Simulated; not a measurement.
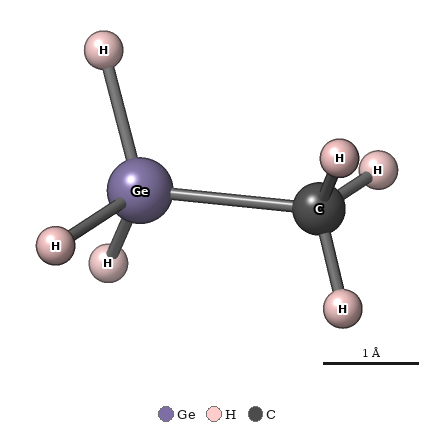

**Figure 1.** The structure as given in the input (ball-and-stick view, seen at a tilt). Sticks mark near contacts. Bond lengths as drawn: C–Ge 1.95 Å, C–H 1.09 Å and Ge–H 1.54 to 1.55 Å.

# Geometry relaxation of CH$_{6}$Ge

The run: geometry relaxation of CH$_{6}$Ge. Method and program: RKS PBE0-D4/def2-TZVP.

Input
```yaml
crystal:
  periodic: [false, false, false]
  atoms:
    - {symbol: Ge, position_ang: [-0.723376, -0.785323, 0.527369]}
    - {symbol: H, position_ang: [-1.581878, -1.805503, -0.237935]}
    - {symbol: H, position_ang: [-1.265359, -0.637290, 1.958419]}
    - {symbol: C, position_ang: [-0.676667, 0.932406, -0.392968]}
    - {symbol: H, position_ang: [0.706812, -1.369871, 0.633080]}
    - {symbol: H, position_ang: [-0.271206, 0.813396, -1.398137]}
    - {symbol: H, position_ang: [-1.684366, 1.342744, -0.467403]}
    - {symbol: H, position_ang: [-0.049578, 1.638292, 0.152315]}
basis:
  gaussian: {orbitals: def2-TZVP}
hamiltonian: {xc: pbe0, dispersion: d4}
relax: {f_tol: 0.005, max_steps: 200}
```

Launched with:
```bash
dft run in.yaml --threads 8 --pin off --events-out ev --progress --plain --max-ram 19148MiB
```

Log
```
Functional definition: PBE0
  name "PBE0"
  cite "Adamo & Barone, J. Chem. Phys. 110, 6158 (1999) doi:10.1063/1.478522"
  cite "Perdew, Burke & Ernzerhof, Phys. Rev. Lett. 77, 3865 (1996) doi:10.1103/PhysRevLett.77.3865"
  parent pbe
  parameter a = 0.25
  parameter kappa = 0.804
  parameter beta = 0.06672455060314922
  exchange = (1 - a)*pbe_x(kappa = kappa, mu = beta*pi^2/3) + a*exact_x
  correlation = pbe_c(beta = beta)
845 factors; their error is unknown
mean field evaluation 1: about -57639.5723 eV, gradient 4.9e1 eV
mean field evaluation 2: about -57637.0730 eV, gradient 5.5e1 eV
mean field evaluation 4: about -57644.5300 eV, gradient 8.2e-1 eV
mean field evaluation 8: about -57644.7974 eV, gradient 3.2e-2 eV
mean field -57644.79743012 eV, -2118.4072325098 hartree, gradient 4.2e-5 eV, S^2 0.000000; 0 other end points of the search recorded, 0 dependent functions left out
the calculation of the forces begins
reference -57644.79745829 eV, -2118.4072335451 hartree; 22, 22 occupied and 93, 93 virtual orbitals, 845 factors
relax step   1: F+E_penalty+E_count = -57644.88237776 eV  Δ(F+E_penalty+E_count) = +0.000e0 eV  max|allowed force component| = 2.971e-1 eV/Å  Δτ_max = 0.0000 Å  (23 SCF iters, accepted)
these checks for a lower state are left out or cut short: starts, cluster_reference, orbital_swaps, neighbouring_geometries, increment
845 factors; their error is unknown
mean field evaluation 16: about -57644.5348 eV, gradient 2.2e-3 eV
mean field -57644.80004226 eV, -2118.4073285043 hartree, gradient 6.4e-6 eV, S^2 0.000000; 0 other end points of the search recorded, 0 dependent functions left out
the calculation of the forces begins
reference -57644.80007050 eV, -2118.4073295420 hartree; 22, 22 occupied and 93, 93 virtual orbitals, 845 factors
relax step   2: F+E_penalty+E_count = -57644.88503940 eV  Δ(F+E_penalty+E_count) = -2.662e-3 eV  max|allowed force component| = 4.666e-2 eV/Å  Δτ_max = 0.0193 Å  (28 SCF iters, accepted)
these checks for a lower state are left out or cut short: starts, cluster_reference, orbital_swaps, neighbouring_geometries, increment
845 factors; their error is unknown
mean field -57644.80041918 eV, -2118.4073423557 hartree, gradient 6.4e-6 eV, S^2 0.000000; 0 other end points of the search recorded, 0 dependent functions left out
the calculation of the forces begins
reference -57644.80044740 eV, -2118.4073433927 hartree; 22, 22 occupied and 93, 93 virtual orbitals, 845 factors
relax step   3: F+E_penalty+E_count = -57644.88538670 eV  Δ(F+E_penalty+E_count) = -3.473e-4 eV  max|allowed force component| = 1.099e-2 eV/Å  Δτ_max = 0.0071 Å  (29 SCF iters, accepted)
these checks for a lower state are left out or cut short: starts, cluster_reference, orbital_swaps, neighbouring_geometries, increment
845 factors; their error is unknown
mean field evaluation 32: about -57644.8004 eV, gradient 6.3e-5 eV
mean field -57644.80042045 eV, -2118.4073424026 hartree, gradient 6.3e-5 eV, S^2 0.000000; 0 other end points of the search recorded, 0 dependent functions left out
the calculation of the forces begins
reference -57644.80044867 eV, -2118.4073434396 hartree; 22, 22 occupied and 93, 93 virtual orbitals, 845 factors
relax step   4: F+E_penalty+E_count = -57644.88539238 eV  Δ(F+E_penalty+E_count) = -5.685e-6 eV  max|allowed force component| = 6.834e-4 eV/Å  Δτ_max = 0.0004 Å  (18 SCF iters, accepted)
```

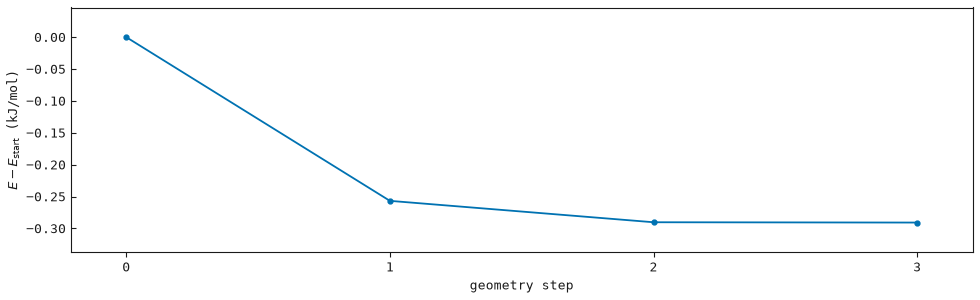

**Figure 2.** Progress of the relaxation, step by step (the first geometry is step 0 here and step 1 in the log).

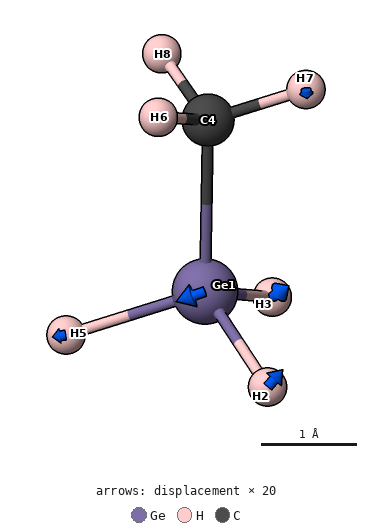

**Figure 3.** The starting structure with the displacements as blue arrows, magnified 20 times (ball-and-stick view, seen at an oblique angle). The two geometries are laid on each other by the best rigid fit. The atom that moves furthest after the best rigid fit is Ge1 (0.017 Å). By element the largest moves are Ge 0.017 Å, H 0.014 Å, C 0.003 Å. Among the contacts that change: Ge1–H5 1.549 → 1.539 Å. The energy falls by 0.29 kJ/mol in 3 geometry steps. Largest force component: 0.3 eV/Å at the start, 0.00068 eV/Å at the end. (Atoms are counted from 1 in the order of the input.)

```
845 factors; their error is unknown
mean field -57644.80042045 eV, -2118.4073424026 hartree, gradient 6.3e-5 eV, S^2 0.000000; 1 other end points of the search recorded, 0 dependent functions left out
the calculation of the forces begins
reference -57644.80044867 eV, -2118.4073434396 hartree; 22, 22 occupied and 93, 93 virtual orbitals, 845 factors
Total energy: -57644.88542060 eV, -2118.4104661004 hartree
Atom 0 at    -0.707900    -0.792241     0.528999 Å, force    -0.000064    -0.000071     0.000046 eV/Å
Atom 1 at    -1.589154    -1.795049    -0.237299 Å, force    -0.000067    -0.000062    -0.000074 eV/Å
Atom 2 at    -1.274742    -0.630861     1.951002 Å, force    -0.000061     0.000023     0.000103 eV/Å
Atom 3 at    -0.676601     0.929648    -0.391550 Å, force     0.000119    -0.000395     0.000177 eV/Å
Atom 4 at     0.714381    -1.371678     0.632908 Å, force     0.000168    -0.000051     0.000025 eV/Å
Atom 5 at    -0.274420     0.812762    -1.398478 Å, force     0.000208    -0.000091    -0.000629 eV/Å
Atom 6 at    -1.685236     1.337932    -0.464160 Å, force    -0.000683     0.000228     0.000001 eV/Å
Atom 7 at    -0.051946     1.638338     0.153317 Å, force     0.000381     0.000420     0.000352 eV/Å
Dipole moment:     0.002420     0.133130    -0.071173 e Å
```

Trajectory as extended XYZ (Å, eV, eV/Å), 4 frames, from step=1 to step=4
```
8
Properties=species:S:1:pos:R:3:forces:R:3 step=1 energy=-57644.88238
Ge   -0.7234   -0.7853    0.5274    0.2971  -0.1547   0.0422
H    -1.5819   -1.8055   -0.2379   -0.0640   0.0208  -0.0105
H    -1.2654   -0.6373    1.9584   -0.0635   0.0281   0.0024
C    -0.6767    0.9324   -0.3930   -0.0519   0.0279  -0.0097
H     0.7068   -1.3699    0.6331   -0.1108   0.0611  -0.0181
H    -0.2712    0.8134   -1.3981   -0.0101  -0.0127  -0.0057
H    -1.6844    1.3427   -0.4674    0.0101   0.0303  -0.0169
H    -0.0496    1.6383    0.1523   -0.0069  -0.0009   0.0163
8
Properties=species:S:1:pos:R:3:forces:R:3 step=2 energy=-57644.88504
Ge   -0.7055   -0.7925    0.5289   -0.0101  -0.0169   0.0102
H    -1.5918   -1.7920   -0.2357    0.0133  -0.0145  -0.0052
H    -1.2778   -0.6300    1.9485    0.0166  -0.0057   0.0109
C    -0.6787    0.9284   -0.3905    0.0238   0.0169  -0.0130
H     0.7205   -1.3696    0.6305   -0.0467   0.0129   0.0005
H    -0.2743    0.8093   -1.3962    0.0010   0.0101  -0.0089
H    -1.6856    1.3405   -0.4659    0.0004  -0.0163   0.0090
H    -0.0524    1.6347    0.1552    0.0019   0.0135  -0.0036
8
Properties=species:S:1:pos:R:3:forces:R:3 step=3 energy=-57644.88539
Ge   -0.7079   -0.7925    0.5291   -0.0001   0.0100  -0.0053
H    -1.5891   -1.7951   -0.2369   -0.0023  -0.0026  -0.0027
H    -1.2747   -0.6313    1.9509   -0.0013   0.0011   0.0040
C    -0.6766    0.9299   -0.3917   -0.0003  -0.0110   0.0061
H     0.7142   -1.3718    0.6329    0.0035  -0.0011   0.0001
H    -0.2744    0.8130   -1.3984    0.0026  -0.0014  -0.0061
H    -1.6850    1.3382   -0.4644   -0.0063   0.0013   0.0002
H    -0.0521    1.6385    0.1531    0.0042   0.0038   0.0038
8
Properties=species:S:1:pos:R:3:forces:R:3 step=4 energy=-57644.88539
Ge   -0.7079   -0.7922    0.5290   -0.0001  -0.0001   0.0000
H    -1.5892   -1.7950   -0.2373   -0.0001  -0.0001  -0.0001
H    -1.2747   -0.6309    1.9510   -0.0001   0.0000   0.0001
C    -0.6766    0.9296   -0.3916    0.0001  -0.0004   0.0002
H     0.7144   -1.3717    0.6329    0.0002  -0.0001   0.0000
H    -0.2744    0.8128   -1.3985    0.0002  -0.0001  -0.0006
H    -1.6852    1.3379   -0.4642   -0.0007   0.0002   0.0000
H    -0.0519    1.6383    0.1533    0.0004   0.0004   0.0004
```

Results in brief

| quantity | value |
| --- | --- |
| outcome | converged |
| total energy | −57644.8854 eV |
| mean-field energy | −57644.8004 eV |
| dispersion energy | −0.0850 eV |
| SCF solution under orbital rotations | stable |
| largest force (length of the vector) at the end | 0.001 eV/Å |
| dipole moment | 0.73 D |
| hardware | 8 threads of Intel Xeon, 31 GiB of memory available, shared host |
| wall time | 1.6 s (CPU time 9.1 s) |
| peak memory | 0.49 GiB |
